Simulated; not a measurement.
**Run report: CaLaSi$_{4}$, single-point calculation**

CaLaSi$_{4}$ (6 atoms in the cell), computed with DFT, PBEsol, plane waves, PAW, no spin polarisation.

The structure derives from a Materials Project entry.

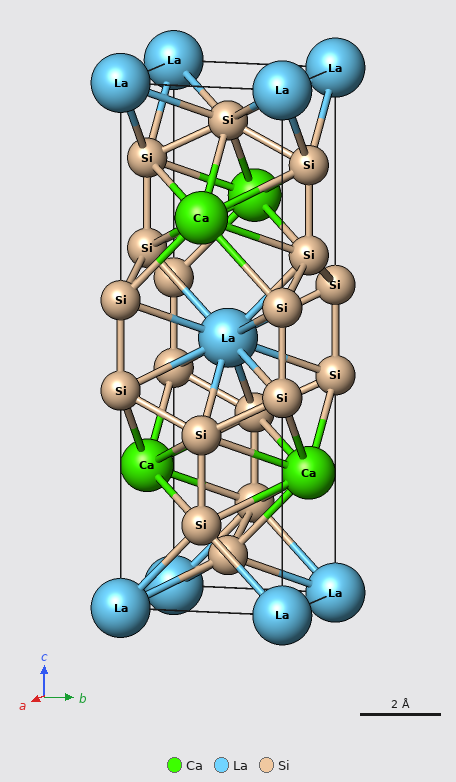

*The input geometry (ball-and-stick view of the cell 2 times as large as that of the calculation, set on its symmetry axes, seen slightly off an axis). An atom can appear more than once, as a periodic image.*

### Summary

| quantity | value |
| --- | --- |
| outcome | converged |
| space group (tolerance 0.01 Å) | I-4m2 (119) |
| electrons treated | 37 |
| free energy | −10444.4814 eV |
| Fermi energy | 9.869 eV |
| gap on the k-point mesh | none (metallic) |
| pressure | −0.01 GPa |
| largest force (length of the vector) | 0.006 eV/Å |
| hardware | 8 threads of AMD EPYC (Zen 3), 32 GiB of memory available, shared host |
| wall time | 3.5 s (CPU time 25 s) |
| peak memory | 0.65 GiB |

### Remarks

Settings chosen away from the usual ones: scf.mixing.preconditioner set to local_kerker; scf.occupations.method set to cold (from gaussian); scf.occupations.width set to 0.001 (from 0.05); basis.ecutrho_ratio set to 4.

### Input
```yaml
crystal:
  lattice:
    - [-2.1503451889, 2.1503451889, 6.7021260907]
    - [2.1503451889, -2.1503451889, 6.7021260907]
    - [2.1503451889, 2.1503451889, -6.7021260907]
  atoms:
    - { symbol: Ca, position: [0.25, 0.75, 0.5] }
    - { symbol: La, position: [0.0, 0.0, 0.0] }
    - { symbol: Si, position: [0.6641801539, 0.1641801539, 0.5] }
    - { symbol: Si, position: [0.5860335908, 0.5860335908, 0.0] }
    - { symbol: Si, position: [0.8358198461, 0.3358198461, 0.5] }
    - { symbol: Si, position: [0.4139664092, 0.4139664092, 0.0] }
basis:
  ecutwfc: 420
  ecutrho_ratio: 4
kpoints:
  mp_grid: { grid: [10, 10, 10] }
hamiltonian:
  xc: pbesol
scf:
  occupations: { method: cold, width: 0.001 }
  mixing: { preconditioner: local_kerker }
output:
  forces: true
  eigenvalues: true
  stress: true
```

Run as:
```bash
dft run input.yaml --threads 8 --pin off --max-ram 14336MiB --backend cpu --events-out ev --progress --plain --runs-dir out
```

### The program's output
```
basis.fft_grid_basis auto: the FFT boxes are laid along the combinations [[1, 0, 1], [0, 1, 1], [0, 0, 1]] of the cell's own vectors, 4.301, 4.301 and 7.360 Å long. The dense box has 30×30×50 points. Along the cell's own vectors, as sized, it would have 50×50×50, 2.78 times as many. Of the 8 symmetry operations that the crystal satisfies within crystal.symmetry.tolerance (time reversal apart; of a slab, those that keep its plane) the dense box along the cell's own vectors carries 8, and the one as laid loses 6 of those. basis.fft_grid_basis: typed keeps the cell's own vectors: state it where this run's energies or levels are differenced outside the engine with another run's, or held beside a run that keeps those vectors.
Engine: dft, x86_64-unknown-linux-gnu
Pseudopotentials: kind: paw
Pseudopotential: Ca, paw, valence charge 10, recommended cutoff 420 eV (normal), Ca.paw
Pseudopotential: La, paw, valence charge 11, recommended cutoff 420 eV (normal), La.paw
Pseudopotential: Si, paw, valence charge 4, recommended cutoff 420 eV (normal), Si.paw
Functional definition: PBEsol
  exchange = pbesol_x
  correlation = pbesol_c
Crystal: 6 atoms, lattice volume = 123.962 Å³
Basis set: ecut = 420 eV, 2399 PW (Γ), FFT grids on a1+a3, a2+a3, a3, exchange–correlation on 60×60×100 points (8 copies of the dense FFT grid, shifted against one another)
Bands: 25, of which v1, the nominal top of the filled ones, is band 19 counted from 1 (18 counted from 0)
Symmetry: 8 space group operations
Space group: I-4m2 (ITA 119), of the structure as read, at distance tolerance 5.0e-5 Å
k-points: 102 of 1000 (time reversal used)
Non-local potential: Ca, projectors of the file, l = 0: 3, l = 1: 2, l = 2: 2
Non-local potential: La, projectors of the file, l = 0: 3, l = 1: 2, l = 2: 2, l = 3: 3
Non-local potential: Si, projectors of the file, l = 0: 2, l = 1: 2, l = 2: 2
PAW form: soft (Blöchl's): semilocal exchange-correlation on the pseudo side does not see the compensation charge
PAW frozen core: Ca, regenerated for the run's functional, and the local potential with it (the file was generated under x = pbe(κ = 0.804, μ = 0.2195149727645171), c = pbe(β = 0.06672455060314922))
PAW frozen core: La, regenerated for the run's functional, and the local potential with it (the file was generated under x = pbe(κ = 0.804, μ = 0.2195149727645171), c = pbe(β = 0.06672455060314922))
PAW frozen core: Si, regenerated for the run's functional, and the local potential with it (the file was generated under x = pbe(κ = 0.804, μ = 0.2195149727645171), c = pbe(β = 0.06672455060314922))
PAW one-centre angular grid: Ca, 110 points (default); XC on 64 Gauss nodes
PAW one-centre angular grid: La, 590 points (default); XC on 64 Gauss nodes
PAW one-centre angular grid: Si, 110 points (default); XC on 64 Gauss nodes
Initial density: superposition of atomic densities (neutral atoms: chi_scale 0, normalization atom), corrected by the library's trained network
Initial wavefunctions: pseudopotential atomic-orbital guess
Functional: x = pbesol(κ = 0.804, μ = 0.12345679012345678), c = pbesol(β = 0.046)
SCF iter   1: F=—  HF=-10444.487845 eV  |F-HF|=—  |Δ(HF+E_count)|=         —  Δρ=3.48e-3  dr2=4.29e-2  ethr=1.77e-3  ⟨swp⟩=7.5  Hψ=14247  notcnv=0
SCF iter   2: F=—  HF=-10444.482606 eV  |F-HF|=—  |Δ(HF+E_count)|=   5.24e-3  S|Δr|=    0.00e0  Δρ=1.72e-3  dr2=6.18e-3  ethr=1.16e-4  ⟨swp⟩=3.4  Hψ=5268  notcnv=0  defer=214
SCF iter   3: F=—  HF=-10444.481433 eV  |F-HF|=—  |Δ(HF+E_count)|=   1.17e-3  S|Δr|=    0.00e0  Δρ=4.93e-4  dr2=4.06e-4  ethr=1.67e-5  ⟨swp⟩=3.1  Hψ=4425  notcnv=0  defer=112
automatic band count: iteration 3 solves 24 bands in place of 25: the levels show a gap, and the empty bands left out lie too high to hold charge; the band table lists the bands solved (type scf.n_extra_bands for more)
SCF iter   4: F=—  HF=-10444.481364 eV  |F-HF|=—  |Δ(HF+E_count)|=   6.94e-5  S|Δr|=    0.00e0  Δρ=7.51e-5  dr2=5.30e-6  ethr=1.10e-6  ⟨swp⟩=3.0  Hψ=4697  notcnv=0  defer=112
SCF iter   5: F=—  HF=-10444.481381 eV  |F-HF|=—  |Δ(HF+E_count)|=   1.68e-5  S|Δr|=    0.00e0  Δρ=9.96e-6  dr2=1.19e-7  ethr=1.43e-8  ⟨swp⟩=2.5  Hψ=4503  notcnv=0  defer=112
SCF iter   6: F=-10444.481381 eV  HF=-10444.481381 eV  |F-HF|=4.82e-9  |Δ(HF+E_count)|=   1.50e-8  S|Δr|=    0.00e0  Δρ=1.69e-6  dr2=6.23e-9  ethr=2.70e-10  ⟨swp⟩=9.2  Hψ=11210  notcnv=0
SCF 1 converged in 6 iterations: F = -10444.481381 eV  dr2 = 6.23e-9
  greatest PAW one-centre occupation: 0.995 electrons in one spin orbital (limit 2), on the Ca atom at site 0 (counted from 0), in its partial waves of l = 0
```

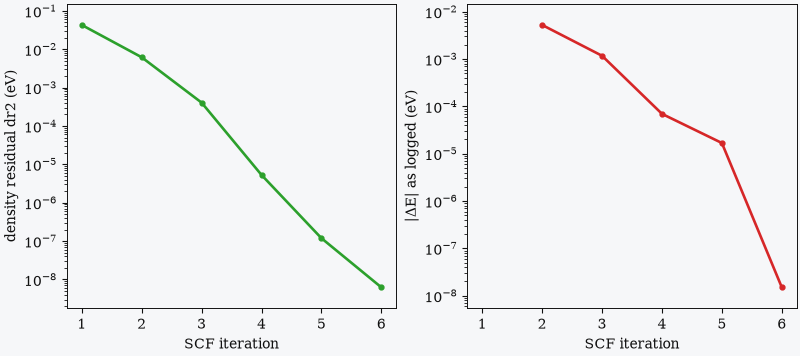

*Convergence of the self-consistent field: density residual dr2 and size of the energy change against the SCF iteration.*

The residual falls at every step.

```
SCF converged after 6 iterations
Stability not checked: this state was not tested for a lower state beside it, because cold or Methfessel-Paxton smearing, or corrected tetrahedra, fill the levels in a way that the test cannot read (fill_not_monotonic; see scf.lower_state_search)
Free energy (F): -10444.481381 eV
Harris-Foulkes:  -10444.481381 eV  (|F-HF|=4.82e-9)
Internal energy: -10444.481379 eV  (E = F + TS)
E sigma→0 (E₀):  -10444.481380 eV
Entropy (-TS):   -0.000002 eV (-0.000 meV/atom)
Fermi energy:    9.869469 eV
--- Per-component energies (eV) ---
  E_band       = -110.385856
  E_kinetic    = 636.653339
  E_local      = -1105.875604  (includes V_loc(G=0)·N_el)
  E_nonlocal   = 265.554960
  E_hartree    = 371.295425
  E_xc         = -496.480913
  E_vxc        = -509.611551  (∫ρ·V_xc dr)
  E_paw        = -8161.285494  (= ΣΔE_a)
  E_vpaw       = -139.696158  (= ΣTr[D̂ρ^β])
  E_aug_tail   = 0.000018  (compensation charges beyond the density's cutoff)
  E_ewald      = -1954.757657
  E_core_change = 0.414546  (= ΣΔE_core)
  E_smearing   = -0.000002  (= −TS)
  E_closure    = -0.000000  (closes the sum)
  Σ components = -10444.481381   (vs F -10444.481381, Δ=0.00e0)
--- Forces (eV/Å), atoms counted from 1 ---
  atom   1  Ca     0.00000000     0.00000000     0.00000000
  atom   2  La    -0.00000000     0.00000000     0.00000000
  atom   3  Si     0.00000000     0.00000000    -0.00576995
  atom   4  Si     0.00000000     0.00000000    -0.00158914
  atom   5  Si     0.00000000     0.00000000     0.00576995
  atom   6  Si    -0.00000000     0.00000000     0.00158914
  max |Σ_I F_I| component: 6.33e-17 eV/Å
--- Stress (GPa, compression-positive) ---
        0.025686       0.000000       0.000000
        0.000000       0.025686       0.000000
        0.000000       0.000000      -0.070291
  P = ⅓ Tr σ = -0.0063 GPa (-0.063 kbar)
--- Band table (eV; the first three rows and the last of 102) ---
  k-point 0: bands = ["-30.8840", "-22.5461", "-12.0235", "-12.0183", "-12.0183", "-6.5066", "-6.2978", "-6.2978", "-1.7290", "0.9792", "1.6265", "6.0800", "6.0800", "7.1932", "7.5419", "7.5432", "7.5432", "8.7567", "9.5461", "10.7072", "11.0584", "11.2631", "11.2631", "11.4159"]
  k-point 1: bands = ["-30.8837", "-22.5430", "-12.0230", "-12.0227", "-12.0209", "-6.4939", "-6.3505", "-6.3252", "-1.5574", "0.9988", "1.6804", "5.5289", "5.5641", "6.9968", "7.4367", "7.6113", "8.1072", "9.3715", "9.7021", "10.3928", "10.5072", "11.1287", "11.1505", "11.7478"]
  k-point 2: bands = ["-30.8829", "-22.5348", "-12.0333", "-12.0313", "-12.0181", "-6.4681", "-6.4607", "-6.3893", "-1.1319", "1.0948", "1.6377", "4.7683", "4.9878", "6.2485", "7.4121", "7.4816", "9.1431", "9.4398", "9.8725", "10.3251", "10.4269", "10.6194", "11.0785", "11.8122"]
  k-point 101: bands = ["-30.8840", "-22.5462", "-12.0213", "-12.0184", "-12.0184", "-6.5320", "-6.2974", "-6.2974", "-0.9744", "-0.7664", "4.2666", "4.5823", "6.1459", "6.1459", "7.2582", "7.5334", "7.5334", "8.1860", "10.3066", "10.3066", "10.5783", "11.5571", "11.6669", "11.8690"]
```

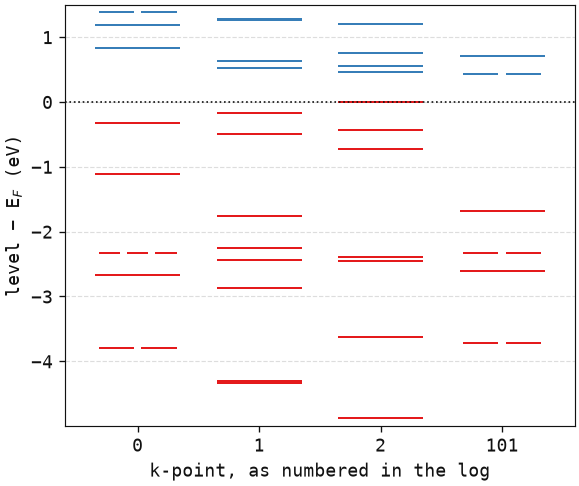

*Kohn–Sham levels near the Fermi level (dotted) at the few k-points that the log prints; levels within 0.02 eV of each other stand side by side.*

The system is metallic on the full mesh.
